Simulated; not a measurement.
## Single-point calculation of CuAu

The run: single-point calculation of CuAu (2 atoms in the cell). Method and program: DFT PBE, scalar-relativistic, plane waves, PAW, no spin polarisation.

The structure derives from an entry of the Crystallography Open Database.

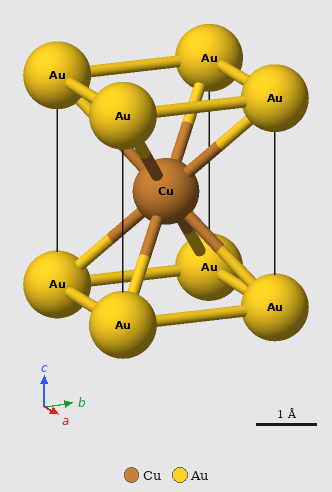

Figure 1. The input geometry (ball-and-stick view of the cell of the calculation, seen slightly off an axis). An atom can appear more than once, as a periodic image.

Summary

```tsv
quantity	value
outcome	converged
space group (tolerance 0.01 Å)	P4/mmm (123)
electrons treated	38
free energy	−19774.5787 eV
Fermi energy	19.287 eV
gap on the k-point mesh	none (metallic)
pressure	6.73 GPa
largest force (length of the vector)	under 0.001 eV/Å
hardware	4 threads of Arm Neoverse V1, 24 GiB of memory available, shared host
wall time	1.6 s (CPU time 5.5 s)
peak memory	0.39 GiB
```

Notes

Spin–orbit coupling is left out, which matters for Au. The cell is under a pressure of 6.7 GPa at this level, so it is not at its equilibrium volume.

Input
```yaml
crystal:
  lattice:
    - [2.8, 0.0, 0.0]
    - [0.0, 2.8, 0.0]
    - [0.0, 0.0, 3.67]
  atoms:
    - { symbol: Cu, position: [0.5, 0.5, 0.5] }
    - { symbol: Au, position: [0.0, 0.0, 0.0] }
basis:
  ecutwfc: 420
  ecutrho_ratio: 4
kpoints:
  mp_grid: { grid: [12, 12, 10] }
hamiltonian:
  xc: pbe
scf:
  occupations: { method: gaussian, width: 0.05 }
output:
  forces: true
  stress: true
  eigenvalues: true
```

Launched with:
```bash
dft run input.yaml --threads 4 --pin off --max-ram 9216MiB --backend cpu --events-out ev --progress --plain --runs-dir out
```

The program's output
```
Engine: dft, aarch64-unknown-linux-gnu
Pseudopotentials: kind: paw
Pseudopotential: Cu, paw, valence charge 19, recommended cutoff 420 eV (normal), Cu.paw
Pseudopotential: Au, paw, valence charge 19, recommended cutoff 420 eV (normal), Au.paw
Functional definition: PBE
  parameter kappa = 0.804
  parameter beta = 0.06672455060314922
  exchange = pbe_x(kappa = kappa, mu = beta*pi^2/3)
  correlation = pbe_c(beta = beta)
Crystal: 2 atoms, lattice volume = 28.773 Å³
Basis set: ecut = 420 eV, 545 PW (Γ), exchange–correlation on 40×40×50 points (8 copies of the dense FFT grid, shifted against one another)
Bands: 23, of which v1, the nominal top of the filled ones, is band 19 counted from 1 (18 counted from 0)
Symmetry: 16 space group operations
Space group: P4/mmm (ITA 123), of the structure as read, at distance tolerance 3.1e-5 Å
k-points: 168 of 1440
Non-local potential: Cu, projectors of the file, l = 0: 3, l = 1: 2, l = 2: 3, l = 3: 1
Non-local potential: Au, projectors of the file, l = 0: 3, l = 1: 2, l = 2: 2, l = 3: 1
PAW form: soft (Blöchl's): semilocal exchange-correlation on the pseudo side does not see the compensation charge
PAW one-centre angular grid: Cu, 590 points (default); XC on 64 Gauss nodes
PAW one-centre angular grid: Au, 590 points (default); XC on 64 Gauss nodes
Initial density: superposition of atomic densities (neutral atoms: chi_scale 0, normalization atom), corrected by the library's trained network
Initial wavefunctions: pseudopotential atomic-orbital guess
Functional: x = pbe(κ = 0.804, μ = 0.2195149727645171), c = pbe(β = 0.06672455060314922)
SCF iter   1: F=—  HF=-19774.578232 eV  |F-HF|=—  |Δ(HF+E_count)|=         —  Δρ=2.44e-3  dr2=1.56e-3  ethr=1.77e-3  ⟨swp⟩=5.5  Hψ=14892  notcnv=0
preconditioner: auto → Kerker (q_TF=auto, 2.858 Å⁻¹)  [metal: Δε(μ)=0.037 eV  Ē_g=10.782 eV  σ=0.050 eV  W_gap=0.40  n_scr=14 (ndim 8)  ℏωp=32.5 eV  f_vac=0.000  D(μ)=0.55/eV (n_scr^D=2)]
SCF iter   2: F=—  HF=-19774.578608 eV  |F-HF|=—  |Δ(HF+E_count)|=   3.76e-4  Δρ=9.74e-4  dr2=2.92e-4  ethr=4.11e-6  ⟨swp⟩=2.0  Hψ=7550  notcnv=0
SCF iter   3: F=—  HF=-19774.578653 eV  |F-HF|=—  |Δ(HF+E_count)|=   4.49e-5  Δρ=4.95e-4  dr2=9.63e-5  ethr=7.68e-7  ⟨swp⟩=2.1  Hψ=5698  notcnv=0
SCF iter   4: F=—  HF=-19774.578659 eV  |F-HF|=—  |Δ(HF+E_count)|=   6.49e-6  Δρ=1.52e-4  dr2=5.25e-6  ethr=2.53e-7  ⟨swp⟩=1.8  Hψ=4490  notcnv=0
SCF iter   5: F=—  HF=-19774.578659 eV  |F-HF|=—  |Δ(HF+E_count)|=   5.80e-8  Δρ=3.15e-5  dr2=4.31e-7  ethr=1.38e-8  ⟨swp⟩=2.1  Hψ=5678  notcnv=0
SCF iter   6: F=-19774.578659 eV  HF=-19774.578659 eV  |F-HF|=4.43e-8  |Δ(HF+E_count)|=   2.06e-8  Δρ=1.21e-5  dr2=8.18e-8  ethr=2.63e-10  ⟨swp⟩=5.4  Hψ=16103  notcnv=0
SCF 1 converged in 6 iterations: F = -19774.578659 eV  dr2 = 8.18e-8
  greatest PAW one-centre occupation: 1.000 electrons in one spin orbital (limit 2), on the Au atom at site 1 (counted from 0), in its partial waves of l = 0
```

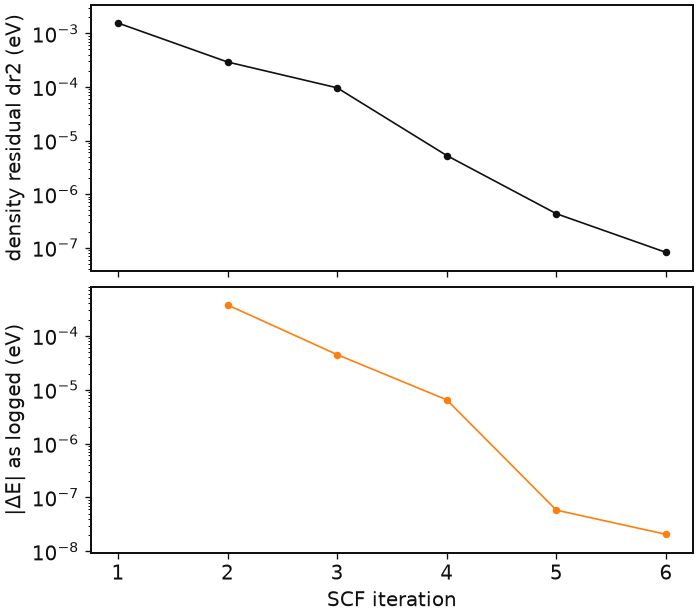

Figure 2. Convergence of the self-consistent field: density residual dr2 and size of the energy change against the SCF iteration. The residual falls at every step.

```
SCF converged after 6 iterations
Free energy (F): -19774.578659 eV
Harris-Foulkes:  -19774.578659 eV  (|F-HF|=4.43e-8)
Internal energy: -19774.577934 eV  (E = F + TS)
E sigma→0 (E₀):  -19774.578297 eV
Entropy (-TS):   -0.000725 eV (-0.363 meV/atom)
Fermi energy:    19.286641 eV
--- Per-component energies (eV) ---
  E_band       = -547.775398
  E_kinetic    = 905.058880
  E_local      = -5858.043013  (includes V_loc(G=0)·N_el)
  E_nonlocal   = 467.937432
  E_hartree    = 2574.424022
  E_xc         = -317.728418
  E_vxc        = -391.067190  (∫ρ·V_xc dr)
  E_paw        = -11373.290859  (= ΣΔE_a)
  E_vpaw       = -820.510127  (= ΣTr[D̂ρ^β])
  E_aug_tail   = 0.001630  (compensation charges beyond the density's cutoff)
  E_ewald      = -6172.937608
  E_smearing   = -0.000725  (= −TS)
  E_closure    = -0.000000  (closes the sum)
  Σ components = -19774.578659   (vs F -19774.578659, Δ=0.00e0)
--- Forces (eV/Å), atoms counted from 1 ---
  atom   1  Cu     0.00000000     0.00000000     0.00000000
  atom   2  Au     0.00000000     0.00000000     0.00000000
  max |Σ_I F_I| component: 1.01e-28 eV/Å
--- Stress (GPa, compression-positive) ---
        7.524340       0.000000       0.000000
        0.000000       7.524340       0.000000
        0.000000       0.000000       5.149004
  P = ⅓ Tr σ = 6.7326 GPa (67.326 kbar)
--- Band table (eV; the first three rows and the last of 168) ---
  k-point 0: bands = ["-93.0241", "-86.5950", "-50.4205", "-50.3978", "-50.3978", "-38.0229", "-37.9594", "-37.9594", "9.3728", "12.5861", "12.7335", "15.1756", "15.1756", "16.2672", "16.4203", "17.1230", "17.5901", "17.8149", "17.8149", "21.3447", "27.4130", "29.3264", "29.3264"]
  k-point 1: bands = ["-93.0241", "-86.5950", "-50.4205", "-50.3978", "-50.3978", "-38.0235", "-37.9594", "-37.9594", "9.4966", "12.6090", "12.7760", "15.2006", "15.2006", "16.2873", "16.3854", "17.0878", "17.5671", "17.7351", "17.7351", "20.5844", "28.3606", "29.5671", "29.5671"]
  k-point 2: bands = ["-93.0242", "-86.5950", "-50.4206", "-50.3978", "-50.3978", "-38.0250", "-37.9594", "-37.9594", "9.8540", "12.6711", "12.8928", "15.2726", "15.2726", "16.2921", "16.3436", "16.9816", "17.5031", "17.5250", "17.5250", "19.0702", "30.2580", "30.2580", "30.4319"]
  k-point 167: bands = ["-93.0218", "-86.5822", "-50.4176", "-50.4150", "-50.4150", "-38.1083", "-38.1083", "-37.9991", "12.5852", "13.4693", "13.4693", "15.7229", "16.0515", "16.0515", "16.0827", "17.1133", "17.6440", "17.6574", "24.6490", "24.8269", "24.8269", "25.5744", "26.2271"]
```
